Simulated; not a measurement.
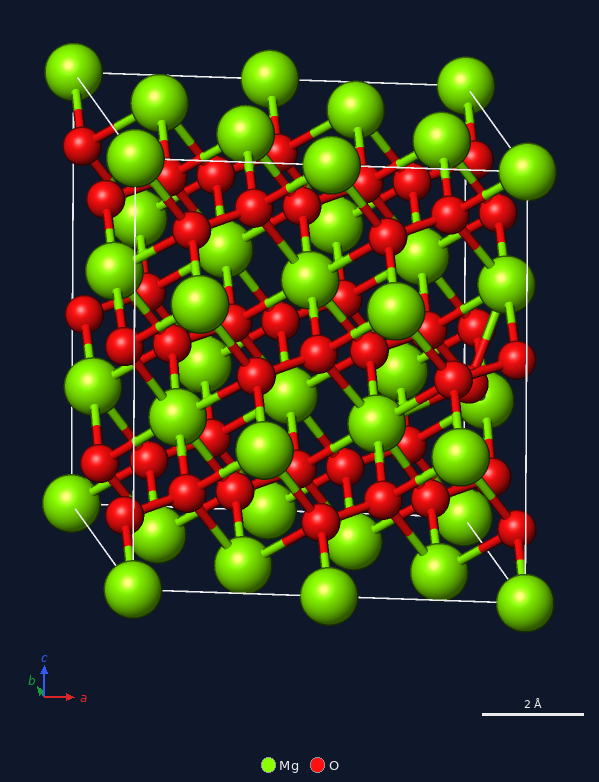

*The starting structure (ball-and-stick view of the cell of the calculation, seen at an oblique angle).*

**Run report: Mg$_{18}$O$_{37}$, geometry relaxation (part 1 of 5)**

System: Mg$_{18}$O$_{37}$ (defect cell, 55 atoms in the cell).
Method: DFT PBE, scalar-relativistic, plane waves, PAW, spin-polarised.

The structure derives from a Materials Project entry.

**Output**
```
settings of this run that can trade accuracy for cost: output.eigenvalues: false. Do not mix this run's numbers with those of runs without the same settings; the input reference describes each key
Engine: dft, aarch64-unknown-linux-gnu
Pseudopotentials: kind: paw
Pseudopotential: Mg, paw, valence charge 10, recommended cutoff 420 eV (normal), Mg.paw
Pseudopotential: O, paw, valence charge 6, recommended cutoff 420 eV (normal), O.paw
Functional definition: PBE
  parameter kappa = 0.804
  parameter beta = 0.06672455060314922
  exchange = pbe_x(kappa = kappa, mu = beta*pi^2/3)
  correlation = pbe_c(beta = beta)
Crystal: 55 atoms, lattice volume = 561.053 Å³
Basis set: ecut = 420 eV, 10943 PW (Γ), exchange–correlation on 108×120×120 points (8 copies of the dense FFT grid, shifted against one another)
Bands: 257, of which v1, the nominal top of the filled ones, is band 201 counted from 1 (200 counted from 0)
Symmetry: 1 space group operations
Space group: P1 (ITA 1), of the structure as read, at distance tolerance 8.2e-5 Å
Magnetic group: BNS 1.1 (UNI 1), of the structure as read, at distance tolerance 8.2e-5 Å
k-points: 8
Non-local potential: Mg, projectors of the file, l = 0: 3, l = 1: 2, l = 2: 1
Non-local potential: O, projectors of the file, l = 0: 2, l = 1: 2, l = 2: 1
PAW form: soft (Blöchl's): semilocal exchange-correlation on the pseudo side does not see the compensation charge
PAW one-centre angular grid: Mg, 110 points (default); XC on 64 Gauss nodes
PAW one-centre angular grid: O, 110 points (default); XC on 64 Gauss nodes
Initial density: superposition of atomic densities (chi_scale 0.1, normalization cell, long waves kept (reshape's long-wave potential 0.22 eV rms))
Starting moments: Σ|m| = 2 μB on 4 of 55 sites
Initial wavefunctions: pseudopotential atomic-orbital guess
Functional: x = pbe(κ = 0.804, μ = 0.2195149727645171), c = pbe(β = 0.06672455060314922)
SCF iter   1: F=—  HF=-55637.996145 eV  |F-HF|=—  |Δ(HF+E_count)|=         —  Δρ=7.28e-2 (↑7.28e-2 ↓7.02e-2)  dr2=6.61e1  dr2_m=6.62e-1  M=0.000 μB ∫|m|=0.469 μB  β_m=0.30  ethr=3.10e-3  ⟨swp⟩=6.0  Hψ=15021  notcnv=0  defer=10
preconditioner: auto → Resta (q_TF=auto, 2.581 Å⁻¹)  ε∞=3.9  [insulator: Δε(μ)=0.588 eV  Ē_g=14.894 eV  σ=0.050 eV  W_gap=1.00  n_scr=166 (ndim 8)  ℏωp=25.2 eV  f_vac=0.000  D(μ)=0.00/eV (n_scr^D=0)  ε∞_Penn≈3.9]
spin=Collinear: Resta preconditioning applied to the charge; magnetization (m = ρ↑ − ρ↓) channel mixes plain (no charge-response kernel on spin).
SCF iter   2: F=—  HF=-55624.182953 eV  |F-HF|=—  |Δ(HF+E_count)|=    1.38e1  Δρ=5.00e-2 (↑5.00e-2 ↓4.91e-2)  dr2=3.05e1  dr2_m=3.69e-1  M=0.000 μB ∫|m|=0.351 μB  β_m=0.30  ethr=3.10e-3  ⟨swp⟩=2.6  Hψ=6322  notcnv=0  defer=786
SCF iter   3: F=—  HF=-55613.919397 eV  |F-HF|=—  |Δ(HF+E_count)|=    1.03e1  Δρ=1.53e-2 (↑1.30e-2 ↓1.53e-2)  dr2=2.41e0  dr2_m=1.98e-1  M=0.000 μB ∫|m|=0.268 μB  β_m=0.30  ethr=3.10e-3  ⟨swp⟩=5.0  Hψ=7805  notcnv=0  defer=781
SCF iter   4: F=—  HF=-55613.610350 eV  |F-HF|=—  |Δ(HF+E_count)|=   3.09e-1  Δρ=8.41e-3 (↑7.17e-3 ↓8.41e-3)  dr2=6.58e-1  dr2_m=1.09e-1  M=0.000 μB ∫|m|=0.211 μB  β_m=0.30  ethr=5.99e-4  ⟨swp⟩=2.8  Hψ=6706  notcnv=0  defer=781
SCF iter   5: F=—  HF=-55613.587062 eV  |F-HF|=—  |Δ(HF+E_count)|=   2.33e-2  Δρ=4.74e-3 (↑4.74e-3 ↓4.08e-3)  dr2=1.17e-1  dr2_m=6.11e-2  M=0.000 μB ∫|m|=0.168 μB  β_m=0.30  ethr=1.64e-4  ⟨swp⟩=2.1  Hψ=5286  notcnv=0  defer=781
SCF iter   6: F=—  HF=-55613.625112 eV  |F-HF|=—  |Δ(HF+E_count)|=   3.81e-2  Δρ=3.25e-3 (↑3.25e-3 ↓2.86e-3)  dr2=2.82e-2  dr2_m=3.44e-2  M=0.000 μB ∫|m|=0.133 μB  β_m=0.30  ethr=2.91e-5  ⟨swp⟩=2.2  Hψ=5479  notcnv=0  defer=781
SCF iter   7: F=—  HF=-55613.644679 eV  |F-HF|=—  |Δ(HF+E_count)|=   1.96e-2  Δρ=2.12e-3 (↑2.05e-3 ↓2.12e-3)  dr2=5.36e-3  dr2_m=1.96e-2  M=0.000 μB ∫|m|=0.106 μB  β_m=0.30  ethr=7.01e-6  ⟨swp⟩=2.0  Hψ=5666  notcnv=0  defer=781
Mixer restart at iter 7: flushing history
spin-set hold released at iteration 7 (site moments contracting): the magnetisation degrees of freedom join the quasi-Newton model from the next iteration; the mixer history was flushed
SCF iter   8: F=—  HF=-55613.649944 eV  |F-HF|=—  |Δ(HF+E_count)|=   5.26e-3  Δρ=1.58e-3 (↑1.56e-3 ↓1.58e-3)  dr2=3.00e-3  dr2_m=1.12e-2  M=0.000 μB ∫|m|=0.085 μB  β_m=0.65  ethr=1.33e-6  ⟨swp⟩=2.0  Hψ=4960  notcnv=0  defer=781
SCF iter   9: F=—  HF=-55613.658543 eV  |F-HF|=—  |Δ(HF+E_count)|=   8.60e-3  Δρ=2.32e-4 (↑1.64e-4 ↓2.32e-4)  dr2=3.64e-4  dr2_m=1.14e-4  M=0.000 μB ∫|m|=0.018 μB  β_m=0.69  ethr=7.47e-7  ⟨swp⟩=3.0  Hψ=5417  notcnv=0  defer=781
SCF iter  10: F=—  HF=-55613.658720 eV  |F-HF|=—  |Δ(HF+E_count)|=   1.77e-4  Δρ=1.22e-4 (↑1.22e-4 ↓1.04e-4)  dr2=1.54e-4  dr2_m=2.67e-5  M=0.000 μB ∫|m|=0.012 μB  β_m=0.70  ethr=9.05e-8  ⟨swp⟩=2.1  Hψ=6593  notcnv=0  defer=781
SCF iter  11: F=—  HF=-55613.658758 eV  |F-HF|=—  |Δ(HF+E_count)|=   3.83e-5  Δρ=6.27e-5 (↑6.27e-5 ↓3.56e-5)  dr2=2.76e-5  dr2_m=6.07e-6  M=0.000 μB ∫|m|=0.010 μB  β_m=0.71  ethr=1.55e-8  ⟨swp⟩=2.0  Hψ=11171  notcnv=0
SCF iter  12: F=—  HF=-55613.658769 eV  |F-HF|=—  |Δ(HF+E_count)|=   1.10e-5  Δρ=4.31e-5 (↑2.35e-5 ↓4.31e-5)  dr2=1.22e-5  dr2_m=2.92e-6  M=0.000 μB ∫|m|=0.010 μB  β_m=0.66  ethr=6.87e-9  ⟨swp⟩=3.0  Hψ=9456  notcnv=0
SCF iter  13: F=—  HF=-55613.658771 eV  |F-HF|=—  |Δ(HF+E_count)|=   2.09e-6  Δρ=2.67e-5 (↑2.65e-5 ↓2.67e-5)  dr2=7.78e-7  dr2_m=3.42e-6  M=0.000 μB ∫|m|=0.012 μB  β_m=0.83  ethr=3.04e-9  ⟨swp⟩=3.0  Hψ=8856  notcnv=0
SCF iter  14: F=—  HF=-55613.658775 eV  |F-HF|=—  |Δ(HF+E_count)|=   4.29e-6  Δρ=3.41e-5 (↑2.94e-5 ↓3.41e-5)  dr2=4.16e-7  dr2_m=5.09e-6  M=0.000 μB ∫|m|=0.015 μB  β_m=0.83  ethr=1.93e-10  ⟨swp⟩=3.0  Hψ=7690  notcnv=0
SCF iter  15: F=-55613.658810 eV  HF=-55613.658803 eV  |F-HF|=7.47e-6  |Δ(HF+E_count)|=   2.75e-5  Δρ=6.73e-5 (↑6.73e-5 ↓5.07e-5)  dr2=4.48e-6  dr2_m=1.70e-5  M=0.000 μB ∫|m|=0.027 μB  β_m=0.91  ethr=1.04e-10  ⟨swp⟩=3.0  Hψ=9456  notcnv=0  recentre
SCF iter  16: F=-55613.658828 eV  HF=-55613.658815 eV  |F-HF|=1.24e-5  |Δ(HF+E_count)|=   1.24e-5  Δρ=6.93e-5 (↑6.15e-5 ↓6.93e-5)  dr2=1.02e-6  dr2_m=2.18e-5  M=0.000 μB ∫|m|=0.030 μB  β_m=0.51  ethr=1.04e-10  ⟨swp⟩=3.0  Hψ=8957  notcnv=0
SCF iter  17: F=-55613.658919 eV  HF=-55613.658887 eV  |F-HF|=3.12e-5  |Δ(HF+E_count)|=   7.21e-5  Δρ=1.01e-4 (↑1.00e-4 ↓1.01e-4)  dr2=4.05e-7  dr2_m=5.19e-5  M=0.000 μB ∫|m|=0.047 μB  β_m=0.61  ethr=1.04e-10  ⟨swp⟩=4.0  Hψ=10711  notcnv=0
SCF iter  18: F=-55613.659213 eV  HF=-55613.659124 eV  |F-HF|=8.92e-5  |Δ(HF+E_count)|=   2.36e-4  Δρ=1.71e-4 (↑1.70e-4 ↓1.71e-4)  dr2=1.83e-6  dr2_m=1.49e-4  M=0.000 μB ∫|m|=0.080 μB  β_m=0.69  ethr=1.01e-10  ⟨swp⟩=4.0  Hψ=11472  notcnv=0
SCF iter  19: F=-55613.660221 eV  HF=-55613.659951 eV  |F-HF|=2.71e-4  |Δ(HF+E_count)|=   8.27e-4  Δρ=3.09e-4 (↑3.09e-4 ↓3.04e-4)  dr2=2.29e-5  dr2_m=4.72e-4  M=0.000 μB ∫|m|=0.146 μB  β_m=0.74  ethr=1.01e-10  ⟨swp⟩=4.0  Hψ=11520  notcnv=0
SCF iter  20: F=-55613.663354 eV  HF=-55613.662911 eV  |F-HF|=4.43e-4  |Δ(HF+E_count)|=   2.96e-3  Δρ=6.10e-4 (↑6.10e-4 ↓5.65e-4)  dr2=6.15e-4  dr2_m=1.48e-3  M=0.000 μB ∫|m|=0.275 μB  β_m=0.77  ethr=1.01e-10  ⟨swp⟩=5.0  Hψ=12634  notcnv=0
SCF iter  21: F=-55613.668669 eV  HF=-55613.671837 eV  |F-HF|=3.17e-3  |Δ(HF+E_count)|=   8.93e-3  Δρ=1.13e-3 (↑1.13e-3 ↓1.03e-3)  dr2=6.59e-3  dr2_m=2.72e-3  M=0.000 μB ∫|m|=0.504 μB  β_m=1.00  ethr=1.01e-10  ⟨swp⟩=6.0  Hψ=15395  notcnv=0  defer=781
SCF iter  22: F=-55613.659433 eV  HF=-55613.659301 eV  |F-HF|=1.32e-4  |Δ(HF+E_count)|=   1.25e-2  Δρ=2.10e-4 (↑2.10e-4 ↓2.02e-4)  dr2=8.49e-7  dr2_m=2.18e-4  M=0.000 μB ∫|m|=0.098 μB  β_m=1.00  ethr=1.01e-10  ⟨swp⟩=6.1  Hψ=15397  notcnv=0  defer=781  recentre
SCF iter  23: F=-55613.669604 eV  HF=-55613.678361 eV  |F-HF|=8.76e-3  |Δ(HF+E_count)|=   1.91e-2  Δρ=1.52e-3 (↑1.52e-3 ↓1.35e-3)  dr2=1.50e-2  dr2_m=4.84e-4  M=0.000 μB ∫|m|=0.704 μB  β_m=1.00  ethr=1.01e-10  ⟨swp⟩=6.2  Hψ=17763  notcnv=0
SCF iter  24: F=-55613.672233 eV  HF=-55613.674406 eV  |F-HF|=2.17e-3  |Δ(HF+E_count)|=   3.95e-3  Δρ=4.94e-4 (↑4.93e-4 ↓4.94e-4)  dr2=2.84e-3  dr2_m=3.22e-4  M=0.000 μB ∫|m|=0.683 μB  β_m=0.43  ethr=1.01e-10  ⟨swp⟩=5.0  Hψ=16114  notcnv=0  defer=781
SCF iter  25: F=-55613.670706 eV  HF=-55613.671360 eV  |F-HF|=6.54e-4  |Δ(HF+E_count)|=   3.05e-3  Δρ=4.92e-4 (↑4.92e-4 ↓4.87e-4)  dr2=1.32e-3  dr2_m=7.45e-4  M=0.000 μB ∫|m|=0.498 μB  β_m=0.98  ethr=1.01e-10  ⟨swp⟩=6.0  Hψ=15870  notcnv=0  defer=781  recentre
SCF iter  26: F=-55613.673519 eV  HF=-55613.674346 eV  |F-HF|=8.27e-4  |Δ(HF+E_count)|=   2.99e-3  Δρ=3.26e-4 (↑3.26e-4 ↓2.34e-4)  dr2=1.01e-3  dr2_m=1.30e-4  M=0.000 μB ∫|m|=0.628 μB  β_m=0.78  ethr=1.01e-10  ⟨swp⟩=5.7  Hψ=14617  notcnv=0  defer=781
SCF iter  27: F=-55613.674170 eV  HF=-55613.674186 eV  |F-HF|=1.51e-5  |Δ(HF+E_count)|=   1.61e-4  Δρ=1.70e-4 (↑1.33e-4 ↓1.70e-4)  dr2=9.08e-5  dr2_m=8.24e-5  M=0.000 μB ∫|m|=0.628 μB  β_m=0.78  ethr=1.01e-10  ⟨swp⟩=4.0  Hψ=10652  notcnv=0  defer=781
SCF iter  28: F=-55613.674270 eV  HF=-55613.674275 eV  |F-HF|=5.32e-6  |Δ(HF+E_count)|=   8.95e-5  Δρ=4.05e-5 (↑4.05e-5 ↓3.89e-5)  dr2=1.23e-5  dr2_m=3.75e-6  M=0.000 μB ∫|m|=0.645 μB  β_m=0.78  ethr=1.01e-10  ⟨swp⟩=4.0  Hψ=12608  notcnv=0
SCF iter  29: F=-55613.674272 eV  HF=-55613.674270 eV  |F-HF|=1.63e-6  |Δ(HF+E_count)|=   4.98e-6  Δρ=3.22e-5 (↑2.62e-5 ↓3.22e-5)  dr2=1.31e-6  dr2_m=3.87e-6  M=0.000 μB ∫|m|=0.652 μB  β_m=0.77  ethr=1.01e-10  ⟨swp⟩=4.0  Hψ=12240  notcnv=0
SCF iter  30: F=-55613.674276 eV  HF=-55613.674277 eV  |F-HF|=1.54e-7  |Δ(HF+E_count)|=   6.44e-6  Δρ=1.21e-5 (↑9.19e-6 ↓1.21e-5)  dr2=5.59e-7  dr2_m=3.38e-7  M=0.000 μB ∫|m|=0.648 μB  ethr=1.01e-10  ⟨swp⟩=3.0  Hψ=9456  notcnv=0
at 9 of the mixer's solves, the last at iteration 23, it left a direction of its history that read negative out of its fit and stepped the other way along it
WARN: the starting moments were not kept: 1 of 4 ended reversed and 3 kept their direction, counting a site from 0.1 of the cell's largest site moment. The largest reversed, site 42 (counted from 0, in the order of the report's site_moments_mub), started with +0.5 μB and closes at -6.3e-2 μB in its sphere. The net magnetisation is 0.0e0 μB in size, at most 0.1 of the 2 μB that the starting moments add up to as vectors. The SCF closed on another magnetic arrangement than the starting moments describe; that does not show which of the two is lower. To try another start: change the starting moments (crystal.atoms[].spin, magnetization.per_species, magnetization.initial_magnetization, or on a non-collinear deck that types none of these the spinor_matrix: blocks that start its atoms; where the total moment is fixed, keep their sum and leave initial_magnetization as it is; typed ones take the place of any that the run laid by itself, positive ones on a crystal's lanthanoids without a Hubbard term where scf.initial_density.shell_occupations: [] is typed); see also scf.mixing.spin_hold.
SCF 1 converged in 30 iterations: F = -55613.674276 eV  dr2 = 5.59e-7
  greatest PAW one-centre occupation: 1.000 electrons in one spin orbital (limit 2), on the Mg atom at site 5 (counted from 0), in its partial waves of l = 0
relax step   1: F+E_penalty+E_count = -55613.67427636 eV  Δ(F+E_penalty+E_count) = +0.000e0 eV  max|allowed force component| = 3.353e0 eV/Å  Δτ_max = 0.0000 Å  (30 SCF iters, dr2 threshold 6.25e-5 eV, accepted)
Initial density: handed on by an earlier stage of this run
Starting moments: Σ|m| = 2 μB on 4 of 55 sites; this step starts from the density that it was given
Initial wavefunctions: those handed on with the density
iter 1 solved again at ethr=3.25e-4 eV; its pass at ethr=3.10e-3 eV (dr2=1.31e0 eV) is discarded
SCF iter   1: F=—  HF=-55615.556470 eV  |F-HF|=—  |Δ(HF+E_count)|=         —  Δρ=1.49e-2 (↑1.49e-2 ↓1.48e-2)  dr2=1.31e0  dr2_m=1.12e-1  M=0.000 μB ∫|m|=0.368 μB  β_m=0.30  ethr=3.25e-4  ⟨swp⟩=1.0  Hψ=14193  notcnv=0  defer=739
preconditioner: auto → Resta (q_TF=auto, 2.581 Å⁻¹)  ε∞=3.7  [insulator: Δε(μ)=1.488 eV  Ē_g=15.216 eV  σ=0.050 eV  W_gap=1.00  n_scr=166 (ndim 8)  ℏωp=25.2 eV  f_vac=0.046  D(μ)=0.00/eV (n_scr^D=0)  ε∞_Penn≈3.7]
spin=Collinear: Resta preconditioning applied to the charge; magnetization (m = ρ↑ − ρ↓) channel mixes plain (no charge-response kernel on spin).
SCF iter   2: F=—  HF=-55615.492524 eV  |F-HF|=—  |Δ(HF+E_count)|=   6.39e-2  Δρ=1.01e-2 (↑1.01e-2 ↓1.00e-2)  dr2=4.08e-1  dr2_m=6.31e-2  M=0.000 μB ∫|m|=0.341 μB  β_m=0.48  ethr=3.25e-4  ⟨swp⟩=3.0  Hψ=5578  notcnv=0  defer=739
SCF iter   3: F=—  HF=-55615.550294 eV  |F-HF|=—  |Δ(HF+E_count)|=   5.78e-2  Δρ=3.79e-3 (↑3.75e-3 ↓3.79e-3)  dr2=9.00e-2  dr2_m=1.73e-2  M=0.000 μB ∫|m|=0.256 μB  β_m=0.52  ethr=1.01e-4  ⟨swp⟩=2.1  Hψ=6814  notcnv=0  defer=778
SCF iter   4: F=—  HF=-55615.566549 eV  |F-HF|=—  |Δ(HF+E_count)|=   1.63e-2  Δρ=1.27e-3 (↑1.18e-3 ↓1.27e-3)  dr2=7.61e-3  dr2_m=4.80e-3  M=0.000 μB ∫|m|=0.185 μB  β_m=0.58  ethr=2.24e-5  ⟨swp⟩=2.0  Hψ=5556  notcnv=0  defer=780
SCF iter   5: F=—  HF=-55615.569593 eV  |F-HF|=—  |Δ(HF+E_count)|=   3.04e-3  Δρ=8.62e-4 (↑8.62e-4 ↓8.36e-4)  dr2=2.41e-3  dr2_m=2.89e-3  M=0.000 μB ∫|m|=0.144 μB  β_m=0.75  ethr=1.89e-6  ⟨swp⟩=2.1  Hψ=6161  notcnv=0  defer=786
SCF iter   6: F=—  HF=-55615.572859 eV  |F-HF|=—  |Δ(HF+E_count)|=   3.27e-3  Δρ=5.24e-4 (↑4.61e-4 ↓5.24e-4)  dr2=9.84e-4  dr2_m=9.62e-4  M=0.000 μB ∫|m|=0.088 μB  β_m=0.85  ethr=6.01e-7  ⟨swp⟩=3.0  Hψ=5423  notcnv=0  defer=786
SCF iter   7: F=—  HF=-55615.574174 eV  |F-HF|=—  |Δ(HF+E_count)|=   1.32e-3  Δρ=3.19e-4 (↑3.19e-4 ↓2.60e-4)  dr2=7.15e-4  dr2_m=2.36e-4  M=0.000 μB ∫|m|=0.043 μB  β_m=0.81  ethr=2.45e-7  ⟨swp⟩=2.1  Hψ=5408  notcnv=0  defer=786
SCF iter   8: F=—  HF=-55615.574444 eV  |F-HF|=—  |Δ(HF+E_count)|=   2.70e-4  Δρ=1.28e-4 (↑1.02e-4 ↓1.28e-4)  dr2=1.62e-4  dr2_m=2.00e-5  M=0.000 μB ∫|m|=0.013 μB  β_m=0.73  ethr=1.78e-7  ⟨swp⟩=2.0  Hψ=6300  notcnv=0  defer=785
iter 9 did not close the SCF: its close was put off for a magnetic moment that had not settled (scf_convergence_deferred on its scf_iter line)
SCF iter   9: F=-55615.574442 eV  HF=-55615.574447 eV  |F-HF|=5.41e-6  |Δ(HF+E_count)|=   2.78e-6  Δρ=4.62e-5 (↑4.62e-5 ↓3.88e-5)  dr2=2.04e-5  dr2_m=3.38e-6  M=0.000 μB ∫|m|=0.005 μB  β_m=0.79  ethr=2.49e-8  ⟨swp⟩=2.0  Hψ=11157  notcnv=0
SCF iter  10: F=-55615.574454 eV  HF=-55615.574455 eV  |F-HF|=8.05e-7  |Δ(HF+E_count)|=   7.59e-6  Δρ=1.65e-5 (↑1.62e-5 ↓1.65e-5)  dr2=3.57e-6  dr2_m=2.58e-7  M=0.000 μB ∫|m|=0.001 μB  ethr=5.08e-9  ⟨swp⟩=1.0  Hψ=9546  notcnv=0
WARN: the starting moments were not kept: the SCF closed with an absolute magnetisation of 1.3e-3 μB, where they sum to 2 μB in size (4 sites). That is at most 0.1 of that sum. Measured as dr2_m measures the in/out step, that magnetisation stands 9.5e-7 eV from none, at or under the dr2_threshold of 1.0e-4 eV: it is no larger than a step whose dr2_m would equal this threshold. The system may hold no moment; this SCF shows only that its start led to no more than that. This SCF took its magnetisation from the state that an earlier stage of the run handed on, and the starting moments (crystal.atoms[].spin, magnetization.per_species, magnetization.initial_magnetization, or on a non-collinear deck that types none of these the spinor_matrix: blocks that start its atoms; where the total moment is fixed, keep their sum and leave initial_magnetization as it is) reach it only through that state. Under a hybrid functional, moments that its semilocal warm-up loses can be held through it (magnetization.spin_locking: {lock_spins: true, release_at_the_exchange_loop: true}, refused in a deck that types no crystal.atoms[].spin or magnetization.per_species, and beside md: or magnetic_configurations:, beside output.atomic_orbital_hamiltonian at one k-point under exchange of full range, and beside output.current_voltage). To try another start, change the starting moments or, where the run itself opened from a saved state (the deck's checkpoint.read, a session's seed or a resume), run it without that state.
SCF 2 converged in 10 iterations: F = -55615.574454 eV  dr2 = 3.57e-6
[... from here on the iterations of each SCF are left out, up to the last one ...]
relax step   2: F+E_penalty+E_count = -55615.57445371 eV  Δ(F+E_penalty+E_count) = -1.900e0 eV  max|allowed force component| = 3.415e0 eV/Å  Δτ_max = 0.1960 Å  (10 SCF iters, dr2 threshold 1.00e-4 eV, accepted)
[... from here on the SCF iterations and repeated set-up lines of each step are left out, up to the last step ...]
SCF 3 converged in 8 iterations: F = -55616.621789 eV  dr2 = 3.46e-6
relax step   3: F+E_penalty+E_count = -55616.62178863 eV  Δ(F+E_penalty+E_count) = -1.047e0 eV  max|allowed force component| = 2.007e0 eV/Å  Δτ_max = 0.2000 Å  (8 SCF iters, dr2 threshold 1.00e-4 eV, accepted)
SCF 4 converged in 7 iterations: F = -55616.965929 eV  dr2 = 5.77e-6
relax step   4: F+E_penalty+E_count = -55616.96592949 eV  Δ(F+E_penalty+E_count) = -3.441e-1 eV  max|allowed force component| = 1.768e0 eV/Å  Δτ_max = 0.1982 Å  (7 SCF iters, dr2 threshold 1.00e-4 eV, accepted)
SCF 5 converged in 7 iterations: F = -55617.104404 eV  dr2 = 8.96e-6
relax step   5: F+E_penalty+E_count = -55617.10440388 eV  Δ(F+E_penalty+E_count) = -1.385e-1 eV  max|allowed force component| = 5.975e-1 eV/Å  Δτ_max = 0.2000 Å  (7 SCF iters, dr2 threshold 1.00e-4 eV, accepted)
SCF 6 converged in 7 iterations: F = -55616.899095 eV  dr2 = 1.83e-5
```

Timing: a run of the calculation behind this (55 atoms in its input) took 10 min on 4 threads of Arm Neoverse V2, with a peak memory of 3.6 GiB. Launch command: `dft run input.yaml --threads 4 --pin off --max-ram 10240MiB --backend cpu --events-out ev --progress --plain --runs-dir out`. The host was shared with other jobs. The program was a development build.
